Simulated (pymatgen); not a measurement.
# NdAl₈Fe₄ with part of its Nd replaced by Dy

NdAl₈Fe₄ in the tetragonal space group I4/mmm, a = 8.791 Å and c = 5.050 Å (computed by DFT). Kinematic patterns for neutrons of 1 Å, with 50 % of the Nd atoms replaced at random by Dy. Each pattern is scaled to its strongest line.

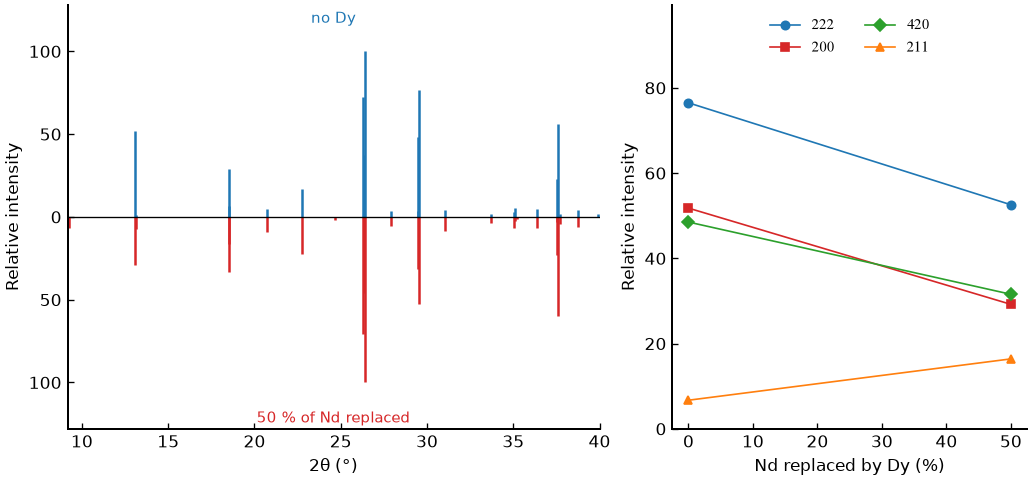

(222) at 29.56° changes most, from 76 % of the strongest line to 53 %. The cell was kept fixed, so the lines stay where they are; in a real solid solution the lattice constants would change too and shift them. The run says nothing on whether this crystal structure is the stable one.

Run times and hardware (pymatgen, neutron powder pattern, NdAl8Fe4): 2 runs, 2.2 s each, on 1 thread of Arm Neoverse N1, shared host.
